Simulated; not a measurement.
# TiAl₃: a line through an energy map, part 2 of 2

How does the energy of TiAl₃ (I4/mmm, No. 139; 4 atoms in the cell) vary with c/a of the conventional cell, at volume per atom = 16.79 Å³?

DFT PBE, scalar-relativistic, plane waves, PAW. The steps go on from the part before.

### Step 7. Grid point (16.79 Å³, 2.365)

The input, input.yaml:

```yaml
crystal:
  lattice:
    - [-1.9216138979, 1.9216138979, 4.5455776755]
    - [1.9216138979, -1.9216138979, 4.5455776755]
    - [1.9216138979, 1.9216138979, -4.5455776755]
  atoms:
    - { symbol: Ti, position: [0.0, 0.0, 0.0] }
    - { symbol: Al, position: [0.5, 0.5, 0.0] }
    - { symbol: Al, position: [0.75, 0.25, 0.5] }
    - { symbol: Al, position: [0.25, 0.75, 0.5] }
basis:
  ecutwfc: 520.0
kpoints:
  mp_grid: { grid: [16, 16, 16] }
hamiltonian:
  xc: pbe
  pseudopotentials: { kind: paw, paw: { folder: soft_1 } }
scf:
  occupations: { method: gaussian, width: 0.15 }
output:
  forces: true
  stress: true
  eigenvalues: true
```

Started as:

```
$ dft run input.yaml --threads 2 --pin off --max-ram 4096MiB --backend cpu --events-out ev --progress --plain --runs-dir out
```

Output:

```text
[... 32 lines left out ...]
SCF 1 converged in 7 iterations: F = -4113.661544 eV  dr2 = 2.37e-8
SCF converged after 7 iterations
Free energy (F): -4113.661544 eV
Harris-Foulkes:  -4113.661544 eV  (|F-HF|=2.04e-8)
Internal energy: -4113.644008 eV  (E = F + TS)
E sigma→0 (E₀):  -4113.652776 eV
Entropy (-TS):   -0.017535 eV (-4.384 meV/atom)
Fermi energy:    8.882667 eV
--- Per-component energies (eV) ---
  E_band       = -167.334387
  E_kinetic    = 346.530223
  E_local      = -1286.112032  (includes V_loc(G=0)·N_el)
  E_nonlocal   = 91.496470
  E_hartree    = 548.525827
  E_xc         = -228.717778
  E_vxc        = -232.306220  (∫ρ·V_xc dr)
  E_paw        = -2450.519450  (= ΣΔE_a)
  E_vpaw       = -183.987953  (= ΣTr[D̂ρ^β])
  E_aug_tail   = -0.000021  (compensation charges beyond the density's cutoff)
  E_ewald      = -1134.847247
  E_smearing   = -0.017535  (= −TS)
  E_closure    = 0.000000  (closes the sum)
  Σ components = -4113.661544   (vs F -4113.661544, Δ=0.00e0)
--- Forces (eV/Å), atoms counted from 1 ---
  atom   1  Ti     0.00000000     0.00000000    -0.00000000
  atom   2  Al     0.00000000     0.00000000     0.00000000
  atom   3  Al     0.00000000     0.00000000     0.00000000
  atom   4  Al    -0.00000000     0.00000000     0.00000000
  max |Σ_I F_I| component: 1.04e-17 eV/Å
--- Stress (GPa, compression-positive) ---
       -1.676518       0.000000       0.000000
        0.000000      -1.676518       0.000000
        0.000000       0.000000     -10.120443
  P = ⅓ Tr σ = -4.4912 GPa (-44.912 kbar)
--- Band table (eV; the first three rows and the last of 349) ---
  k-point 0: bands = ["-47.7317", "-24.0241", "-24.0241", "-23.9874", "-0.8798", "5.6300", "5.9989", "7.6850", "7.8979", "7.8979", "9.7131", "10.7542", "10.7542", "11.1564", "11.1950"]
  k-point 1: bands = ["-47.7316", "-24.0250", "-24.0249", "-23.9873", "-0.7994", "5.7012", "5.9996", "7.5957", "7.6209", "7.8167", "9.3845", "10.8188", "10.8244", "10.9632", "11.3954"]
  k-point 2: bands = ["-47.7313", "-24.0277", "-24.0272", "-23.9869", "-0.5597", "5.9039", "5.9886", "7.0202", "7.3742", "7.6248", "8.6782", "10.7752", "10.9128", "10.9661", "11.6088"]
  k-point 348: bands = ["-47.7316", "-24.0242", "-24.0242", "-23.9889", "0.4836", "1.4734", "7.1835", "8.2229", "8.2229", "8.6227", "9.6016", "9.6016", "9.7852", "11.7795", "13.1542"]
```

Run time: 25 s. Hardware: 2 threads of Arm Neoverse N1, shared host; peak memory 0.67 GiB.

That is 29 meV/atom from the zero.

### Step 8. The run at (16.79 Å³, 2.429)

Changes to input.yaml since step 7:

```diff
@@ -2,5 +2,5 @@
   lattice:
-    - [-1.9216138979, 1.9216138979, 4.5455776755]
-    - [1.9216138979, -1.9216138979, 4.5455776755]
-    - [1.9216138979, 1.9216138979, -4.5455776755]
+    - [-1.9045899166, 1.9045899166, 4.6272012024]
+    - [1.9045899166, -1.9045899166, 4.6272012024]
+    - [1.9045899166, 1.9045899166, -4.6272012024]
   atoms:
```

Started as:

```
$ dft run input.yaml --threads 2 --pin off --max-ram 4096MiB --backend cpu --events-out ev --progress --plain --runs-dir out
```

Output:

```text
Warning: RAYON_NUM_THREADS=2 ignored (pool sized by the plan → 2); use --threads N
[... 9 set-up lines as earlier in the session ...]
Crystal: 4 atoms, lattice volume = 67.140 Å³
Basis set: ecut = 520 eV, 1769 PW (Γ), exchange–correlation on 80×80×80 points (8 copies of the dense FFT grid, shifted against one another)
Bands: 15, of which v1, the nominal top of the filled ones, is band 11 counted from 1 (10 counted from 0)
[... 2 set-up lines as earlier in the session ...]
k-points: 349 of 4096
[... 8 set-up lines as earlier in the session ...]
SCF iter   1: F=—  HF=-4113.848866 eV  |F-HF|=—  |Δ(HF+E_count)|=         —  Δρ=2.78e-2  dr2=6.87e-1  ethr=3.10e-3  ⟨swp⟩=5.2  Hψ=26676  notcnv=0
preconditioner: auto → Kerker (q_TF=auto, 2.248 Å⁻¹)  [metal: Δε(μ)=0.003 eV  Ē_g=5.305 eV  σ=0.150 eV  W_gap=0.01  n_scr=10 (ndim 8)  ℏωp=16.3 eV  f_vac=0.000  D(μ)=1.41/eV (n_scr^D=10)]
SCF iter   2: F=—  HF=-4113.710151 eV  |F-HF|=—  |Δ(HF+E_count)|=   1.39e-1  Δρ=1.77e-2  dr2=3.03e-1  ethr=3.10e-3  ⟨swp⟩=2.0  Hψ=9444  notcnv=0  defer=9
SCF iter   3: F=—  HF=-4113.582493 eV  |F-HF|=—  |Δ(HF+E_count)|=   1.28e-1  Δρ=1.79e-3  dr2=1.80e-3  ethr=1.44e-3  ⟨swp⟩=2.6  Hψ=8765  notcnv=0  defer=10
SCF iter   4: F=—  HF=-4113.581958 eV  |F-HF|=—  |Δ(HF+E_count)|=   5.35e-4  Δρ=4.40e-4  dr2=1.17e-4  ethr=8.55e-6  ⟨swp⟩=2.4  Hψ=8961  notcnv=0  defer=13
SCF iter   5: F=—  HF=-4113.581929 eV  |F-HF|=—  |Δ(HF+E_count)|=   2.93e-5  Δρ=7.30e-5  dr2=6.52e-6  ethr=5.56e-7  ⟨swp⟩=2.0  Hψ=7375  notcnv=0  defer=13
SCF iter   6: F=—  HF=-4113.581924 eV  |F-HF|=—  |Δ(HF+E_count)|=   4.70e-6  Δρ=2.09e-5  dr2=3.73e-7  ethr=3.11e-8  ⟨swp⟩=2.2  Hψ=6441  notcnv=0  defer=15
SCF iter   7: F=-4113.581924 eV  HF=-4113.581924 eV  |F-HF|=9.98e-9  |Δ(HF+E_count)|=   4.88e-8  Δρ=3.82e-6  dr2=1.23e-8  ethr=4.76e-10  ⟨swp⟩=5.2  Hψ=22784  notcnv=0
SCF 1 converged in 7 iterations: F = -4113.581924 eV  dr2 = 1.23e-8
SCF converged after 7 iterations
Free energy (F): -4113.581924 eV
Harris-Foulkes:  -4113.581924 eV  (|F-HF|=9.98e-9)
Internal energy: -4113.565526 eV  (E = F + TS)
E sigma→0 (E₀):  -4113.573725 eV
Entropy (-TS):   -0.016398 eV (-4.100 meV/atom)
Fermi energy:    8.885815 eV
--- Per-component energies (eV) ---
  E_band       = -167.329853
  E_kinetic    = 346.637041
  E_local      = -1290.113963  (includes V_loc(G=0)·N_el)
  E_nonlocal   = 91.655483
  E_hartree    = 550.441620
  E_xc         = -228.740584
  E_vxc        = -232.329777  (∫ρ·V_xc dr)
  E_paw        = -2450.580419  (= ΣΔE_a)
  E_vpaw       = -184.057858  (= ΣTr[D̂ρ^β])
  E_aug_tail   = -0.000020  (compensation charges beyond the density's cutoff)
  E_ewald      = -1132.864683
  E_smearing   = -0.016398  (= −TS)
  E_closure    = 0.000000  (closes the sum)
  Σ components = -4113.581924   (vs F -4113.581924, Δ=0.00e0)
--- Forces (eV/Å), atoms counted from 1 ---
  atom   1  Ti    -0.00000000     0.00000000     0.00000000
  atom   2  Al     0.00000000     0.00000000    -0.00000000
  atom   3  Al    -0.00000000    -0.00000000     0.00000000
  atom   4  Al     0.00000000    -0.00000000     0.00000000
  max |Σ_I F_I| component: 1.39e-17 eV/Å
--- Stress (GPa, compression-positive) ---
        0.253111      -0.000000       0.000000
       -0.000000       0.253111       0.000000
        0.000000       0.000000     -12.664994
  P = ⅓ Tr σ = -4.0529 GPa (-40.529 kbar)
--- Band table (eV; the first three rows and the last of 349) ---
  k-point 0: bands = ["-47.7259", "-24.0107", "-24.0107", "-23.9985", "-0.8865", "5.4147", "5.8375", "7.7205", "7.9886", "7.9886", "9.7409", "10.8937", "10.8937", "11.1846", "11.3491"]
  k-point 1: bands = ["-47.7258", "-24.0117", "-24.0116", "-23.9983", "-0.8047", "5.4890", "5.8498", "7.6346", "7.7081", "7.8811", "9.4287", "10.9358", "10.9551", "10.9806", "11.4987"]
  k-point 2: bands = ["-47.7255", "-24.0147", "-24.0141", "-23.9979", "-0.5606", "5.7015", "5.8738", "7.0983", "7.4202", "7.6239", "8.7342", "10.7996", "11.0024", "11.0760", "11.6179"]
  k-point 348: bands = ["-47.7259", "-24.0108", "-24.0108", "-23.9998", "0.3927", "1.4479", "7.2763", "8.3586", "8.3586", "8.5781", "9.6280", "9.6280", "9.8007", "11.7450", "13.2033"]
```

Run time: 29 s. Hardware: 2 threads of Arm Neoverse N1, shared host; peak memory 0.67 GiB.

On the map this point reads 49 meV/atom.

### Step 9. What came out

This closing draws on all 2 parts.

```
c/a of the conventional cell  step  energy (meV/atom)  slope (meV/atom per unit)  pressure (GPa)
                       2.070     3                 48                       −388           −4.76
                       2.126     4                 29                       −263           −4.92
                       2.183     5                 18                       −135           −4.98
                       2.242     –                 14                         −6           −4.95
                       2.303     6                 17                        123           −4.79
                       2.365     7                 29                        249           −4.49
                       2.429     8                 49                        371           −4.05
```

Energies count from the relaxed crystal. Rows without a step come from runs not printed here or follow by symmetry. Slopes come from the forces (and the stress, where the cell changes), not from differences of energies.

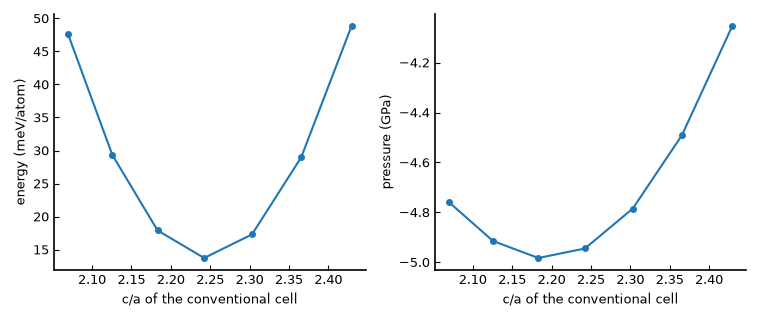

Energy and pressure along the line.

In words: The lowest point computed on the line is at 2.242, 14 meV/atom from the zero. Energies and slopes round the minimum, fitted together, put the minimum at 2.2452, with a curvature of about 2200 meV/atom per (unit)². The highest point computed, at 2.429, lies 35 meV/atom above the lowest. This is one cut through a surface in two coordinates; the map's lowest point lies off it.
